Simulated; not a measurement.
## Single-point calculation, with input and output: AlNi

System: AlNi (Pm-3m, 2 atoms in the cell).
Method: DFT PBE, scalar-relativistic, plane waves, PAW, spin-polarised.

The structure derives from an entry of the Crystallography Open Database.

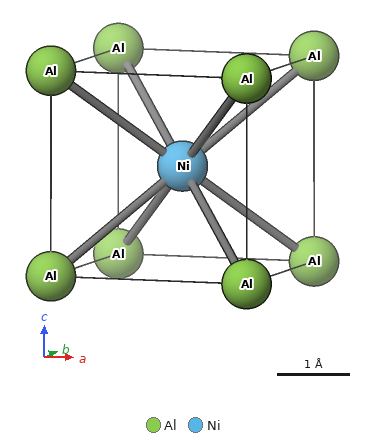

Figure 1. The structure (ball-and-stick view of the cell of the calculation, seen slightly off an axis). An atom can appear more than once, as a periodic image. Near neighbours in the periodic cell (some may lie outside the picture): Al has 8 Ni at 2.50 Å; Ni has 8 Al at 2.50 Å.

## The input
```yaml
crystal:
  lattice:
    - [2.8810014521, 0.0, 0.0]
    - [0.0, 2.8810014521, 0.0]
    - [0.0, 0.0, 2.8810014521]
  atoms:
    - { symbol: Al, position: [0.0, 0.0, 0.0] }
    - { symbol: Ni, position: [0.5, 0.5, 0.5], spin: 0.8 }
basis:
  ecutwfc: 420
  ecutrho_ratio: 4
kpoints:
  mp_grid: { grid: [12, 12, 12] }
hamiltonian:
  xc: pbe
scf:
  occupations: { method: gaussian, width: 0.05 }
output:
  forces: true
  stress: true
  eigenvalues: true
  populations: true
magnetization:
  spin_polarized: true
```

Hardware: 4 threads of Arm Neoverse V1, 24 GiB of memory available, shared host.

Run as:
```bash
dft run input.yaml --threads 4 --pin off --max-ram 9216MiB --backend cpu --events-out ev --progress --plain --runs-dir out
```

## Log
```
Engine: dft, aarch64-unknown-linux-gnu
Pseudopotentials: kind: paw
Pseudopotential: Al, paw, valence charge 3, recommended cutoff 420 eV (normal), Al.paw
Pseudopotential: Ni, paw, valence charge 18, recommended cutoff 420 eV (normal), Ni.paw
Functional definition: PBE
  parameter kappa = 0.804
  parameter beta = 0.06672455060314922
  exchange = pbe_x(kappa = kappa, mu = beta*pi^2/3)
  correlation = pbe_c(beta = beta)
Crystal: 2 atoms, lattice volume = 23.913 Å³
Basis set: ecut = 420 eV, 461 PW (Γ), exchange–correlation on 40×40×40 points (8 copies of the dense FFT grid, shifted against one another)
Bands: 15, of which v1, the nominal top of the filled ones, is band 11 counted from 1 (10 counted from 0)
Symmetry: 48 space group operations
Space group: Pm-3m (ITA 221), of the structure as read, at distance tolerance 2.9e-5 Å
Magnetic group: BNS 221.92 (UNI 1594), of the structure as read, at distance tolerance 2.9e-5 Å
k-points: 84 of 1728
Non-local potential: Al, projectors of the file, l = 0: 2, l = 1: 2, l = 2: 1
Non-local potential: Ni, projectors of the file, l = 0: 3, l = 1: 2, l = 2: 3, l = 3: 1
PAW form: soft (Blöchl's): semilocal exchange-correlation on the pseudo side does not see the compensation charge
PAW one-centre angular grid: Al, 110 points (default); XC on 64 Gauss nodes
PAW one-centre angular grid: Ni, 590 points (default); XC on 64 Gauss nodes
Initial density: superposition of atomic densities (chi_scale 0.1, normalization cell)
Starting moments: Σ|m| = 0.8 μB on 1 of 2 sites
Initial wavefunctions: pseudopotential atomic-orbital guess
Functional: x = pbe(κ = 0.804, μ = 0.2195149727645171), c = pbe(β = 0.06672455060314922)
iter 1 solved again at ethr=2.49e-3 eV; its pass at ethr=3.10e-3 eV (dr2=5.23e-1 eV) is discarded
SCF iter   1: F=—  HF=-6377.191594 eV  |F-HF|=—  |Δ(HF+E_count)|=         —  Δρ=8.24e-2 (↑8.24e-2 ↓3.84e-2)  dr2=5.23e-1  dr2_m=7.25e-1  M=0.163 μB ∫|m|=0.200 μB  β_m=0.30  ethr=2.49e-3  ⟨swp⟩=1.0  Hψ=15270  notcnv=0
Mixer restart at iter 1: flushing history
preconditioner: auto → none  [metal: Δε(μ)=0.017 eV  Ē_g=9.152 eV  σ=0.050 eV  W_gap=0.19  n_scr=6 (ndim 8)  ℏωp=27.4 eV  f_vac=0.000  D(μ)=1.38/eV (n_scr^D=18)  sad-step TF]
SCF iter   2: F=—  HF=-6377.188114 eV  |F-HF|=—  |Δ(HF+E_count)|=   3.48e-3  Δρ=6.98e-2 (↑3.32e-2 ↓6.98e-2)  dr2=4.35e-1  dr2_m=5.44e-1  M=0.081 μB ∫|m|=0.106 μB  β_m=0.49  ethr=2.49e-3  ⟨swp⟩=2.1  Hψ=4025  notcnv=0
SCF iter   3: F=—  HF=-6378.165186 eV  |F-HF|=—  |Δ(HF+E_count)|=   9.77e-1  Δρ=4.30e-2 (↑4.30e-2 ↓1.83e-2)  dr2=1.16e-1  dr2_m=1.96e-1  M=0.053 μB ∫|m|=0.071 μB  β_m=0.58  ethr=2.07e-3  ⟨swp⟩=3.1  Hψ=5763  notcnv=0  defer=61
SCF iter   4: F=—  HF=-6378.530071 eV  |F-HF|=—  |Δ(HF+E_count)|=   3.65e-1  Δρ=8.25e-3 (↑8.25e-3 ↓3.93e-3)  dr2=2.18e-2  dr2_m=1.48e-3  M=-0.003 μB ∫|m|=0.003 μB  β_m=0.68  ethr=5.51e-4  ⟨swp⟩=2.6  Hψ=4677  notcnv=0  defer=70
SCF iter   5: F=—  HF=-6378.524866 eV  |F-HF|=—  |Δ(HF+E_count)|=   5.20e-3  Δρ=7.43e-3 (↑3.21e-3 ↓7.43e-3)  dr2=1.83e-2  dr2_m=1.01e-3  M=0.003 μB ∫|m|=0.006 μB  β_m=0.72  ethr=1.04e-4  ⟨swp⟩=1.7  Hψ=3027  notcnv=0  defer=70
SCF iter   6: F=—  HF=-6378.526837 eV  |F-HF|=—  |Δ(HF+E_count)|=   1.97e-3  Δρ=2.05e-3 (↑7.24e-4 ↓2.05e-3)  dr2=3.35e-4  dr2_m=4.16e-4  M=0.002 μB ∫|m|=0.003 μB  β_m=0.85  ethr=8.69e-5  ⟨swp⟩=2.1  Hψ=3876  notcnv=0  defer=71
SCF iter   7: F=—  HF=-6378.527098 eV  |F-HF|=—  |Δ(HF+E_count)|=   2.61e-4  Δρ=7.85e-4 (↑7.09e-5 ↓7.85e-4)  dr2=1.01e-4  dr2_m=3.35e-5  M=0.001 μB ∫|m|=0.001 μB  β_m=0.93  ethr=1.60e-6  ⟨swp⟩=2.0  Hψ=3464  notcnv=0  defer=71
SCF iter   8: F=—  HF=-6378.527103 eV  |F-HF|=—  |Δ(HF+E_count)|=   4.50e-6  Δρ=9.07e-5 (↑9.07e-5 ↓1.06e-5)  dr2=1.17e-6  dr2_m=4.81e-7  M=0.000 μB ∫|m|=0.000 μB  β_m=0.95  ethr=4.80e-7  ⟨swp⟩=2.1  Hψ=3356  notcnv=0  defer=71
SCF iter   9: F=—  HF=-6378.527126 eV  |F-HF|=—  |Δ(HF+E_count)|=   2.37e-5  Δρ=3.27e-5 (↑3.27e-5 ↓2.46e-5)  dr2=5.96e-7  dr2_m=3.85e-9  M=0.000 μB ∫|m|=0.000 μB  β_m=0.98  ethr=5.59e-9  ⟨swp⟩=2.4  Hψ=3917  notcnv=0  defer=71
SCF iter  10: F=—  HF=-6378.527126 eV  |F-HF|=—  |Δ(HF+E_count)|=   5.55e-8  Δρ=3.59e-6 (↑3.51e-6 ↓3.59e-6)  dr2=9.80e-9  dr2_m=6.52e-12  M=-0.000 μB ∫|m|=0.000 μB  β_m=0.91  ethr=2.84e-9  ⟨swp⟩=2.0  Hψ=3265  notcnv=0  defer=71
SCF iter  11: F=-6378.527126 eV  HF=-6378.527126 eV  |F-HF|=5.46e-12  |Δ(HF+E_count)|=  5.00e-11  Δρ=9.80e-8 (↑9.80e-8 ↓6.13e-8)  dr2=6.50e-12  dr2_m=4.97e-13  M=-0.000 μB ∫|m|=0.000 μB  ethr=4.67e-11  ⟨swp⟩=3.9  Hψ=8784  notcnv=0
SCF 1 converged in 11 iterations: F = -6378.527126 eV  dr2 = 6.50e-12
  greatest PAW one-centre occupation: 1.001 electrons in one spin orbital (limit 2), on the Ni atom at site 1 (counted from 0), in its partial waves of l = 1
```

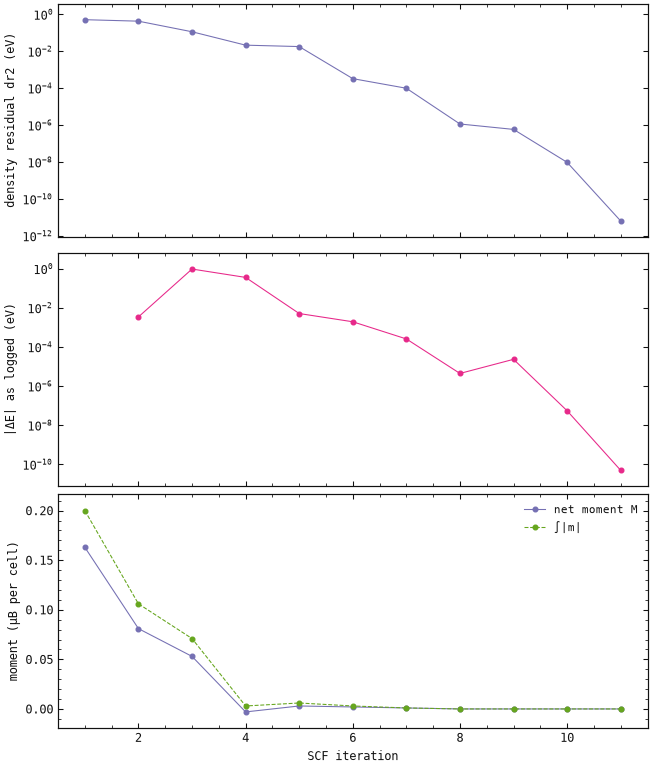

Figure 2. Convergence of the self-consistent field: density residual dr2, size of the energy change and magnetic moment against the SCF iteration. The residual falls at every step. The net moment goes from 0.2 to 0.0 μB per cell, and ∫|m| falls to zero.

```
WARN: the starting moments were not kept: the SCF closed with an absolute magnetisation of 7.3e-7 μB, where they sum to 0.8 μB in size (1 site). That is at most 0.1 of that sum. Measured as dr2_m measures the in/out step, that magnetisation stands 1.7e-13 eV from none, at or under the dr2_threshold of 1.0e-7 eV: it is no larger than a step whose dr2_m would equal this threshold. The system may hold no moment; this SCF shows only that its start led to no more than that. To try another start: raise the starting moments (crystal.atoms[].spin, magnetization.per_species, magnetization.initial_magnetization, or on a non-collinear deck that types none of these the spinor_matrix: blocks that start its atoms; where the total moment is fixed, keep their sum and leave initial_magnetization as it is; typed ones take the place of any that the run laid by itself, positive ones on a crystal's lanthanoids without a Hubbard term where scf.initial_density.shell_occupations: [] is typed) or, if the notice of its spin-set hold's release reads "site moments contracting" or "site moments show no strong build", lengthen the hold (scf.mixing.spin_hold: { on: { confirm: 4 } }). Each may lead to a state that holds a moment. A second SCF, from the converged charge density, with the starting moments and any scf.initial_density.shell_occupations laid on it anew, would have followed, and was not run: the deck does not ask for one (magnetization.retry_lost_moments is false, the default). To let it run, set magnetization.retry_lost_moments: true and run the deck again, where that key's refused combinations let it; where memory then withholds it, that run's warning says so.
SCF converged after 11 iterations
Magnetization: -0.0000 μB (10.5000 up, 10.5000 down)
Absolute magnetization: 0.0000 μB (∫|ρ↑−ρ↓|, with the PAW one-centre terms)
Spin contamination: 0.0000 ħ² per cell (⟨S²⟩ above its minimum at these occupations)
Per-site moments (μB) at R_I (Å): [(8.13168046211572e-8, 1.0291959339166132), (-4.44741703275164e-9, 1.0291959339166132)]
Free energy (F): -6378.527126 eV
Harris-Foulkes:  -6378.527126 eV  (|F-HF|=5.46e-12)
Internal energy: -6378.526057 eV  (E = F + TS)
E sigma→0 (E₀):  -6378.526592 eV
Entropy (-TS):   -0.001069 eV (-0.534 meV/atom)
Fermi energy:    14.023735 eV
--- Per-component energies (eV) ---
  E_band       = -336.223139
  E_kinetic    = 311.050210
  E_local      = -4446.691251  (includes V_loc(G=0)·N_el)
  E_nonlocal   = 647.671424
  E_hartree    = 1913.664040
  E_xc         = -126.296254
  E_vxc        = -140.653159  (∫ρ·V_xc dr)
  E_paw        = -2100.311636  (= ΣΔE_a)
  E_vpaw       = -534.928770  (= ΣTr[D̂ρ^β])
  E_aug_tail   = 0.000487  (compensation charges beyond the density's cutoff)
  E_ewald      = -2577.613076
  E_smearing   = -0.001069  (= −TS)
  E_closure    = 0.000000  (closes the sum)
  Σ components = -6378.527126   (vs F -6378.527126, Δ=0.00e0)
--- Forces (eV/Å), atoms counted from 1 ---
  atom   1  Al    -0.00000000     0.00000000     0.00000000
  atom   2  Ni     0.00000000    -0.00000000    -0.00000000
  max |Σ_I F_I| component: 1.04e-29 eV/Å
--- Stress (GPa, compression-positive) ---
        2.085966       0.000000       0.000000
        0.000000       2.085966       0.000000
        0.000000       0.000000       2.085966
  P = ⅓ Tr σ = 2.0860 GPa (20.860 kbar)
--- Band table (eV; the first three rows and the last of 168) ---
  k-point 0 ↑: bands = ["-89.3237", "-49.7255", "-49.7255", "-49.7255", "2.8221", "10.7517", "10.7517", "12.4556", "12.4556", "12.4556", "19.4640", "19.4640", "19.4640", "22.0707", "22.0707"]
  k-point 1 ↑: bands = ["-89.3236", "-49.7270", "-49.7254", "-49.7254", "2.9500", "10.7407", "10.7820", "12.4000", "12.4000", "12.4616", "18.2302", "19.6327", "19.6327", "22.0772", "23.1680"]
  k-point 2 ↑: bands = ["-89.3233", "-49.7312", "-49.7251", "-49.7251", "3.3312", "10.6606", "10.8659", "12.2552", "12.2552", "12.4779", "16.3737", "20.1177", "20.1177", "22.0963", "24.5592"]
  k-point 83 ↓: bands = ["-89.3195", "-49.7442", "-49.7442", "-49.7442", "9.8800", "9.8800", "9.8800", "13.0175", "13.0175", "15.9471", "15.9471", "15.9471", "17.6690", "18.4427", "18.4427"]
--- Löwdin populations: 2 sites ---
  site symbol       q [e]    m [muB]
     0     Al      3.2972     0.0000
     1     Ni     17.5213    -0.0000
  spilling = 0.008644 (of n_electrons = 21.000000)
```

## File populations.tsv
```
# site	symbol	l	j	q_up	q_dn
# orbitals = lowdin
# n_electrons = 21.000000
# spilling = 0.008644
0	Al	0_3S	-	0.449243	0.449243
0	Al	1_3P	-	1.199364	1.199364
1	Ni	0_3S	-	0.990456	0.990456
1	Ni	0_4S	-	0.261926	0.261926
1	Ni	1_3P	-	2.996392	2.996392
1	Ni	2_3D	-	4.511858	4.511858
```

## Key numbers

```csv
quantity,value
outcome,converged
space group (tolerance 0.01 Å),Pm-3m (221)
electrons treated,21
free energy,−6378.5271 eV
Fermi energy,14.024 eV
gap on the k-point mesh,none (metallic)
net moment of the cell,0.00 μB
integrated absolute moment,0.00 μB
pressure,2.09 GPa
largest force (length of the vector),under 0.001 eV/Å
wall time,2 s (CPU time 6.8 s)
peak memory,0.34 GiB
```

## Notes

Warnings of the run: some starting moments were not kept.
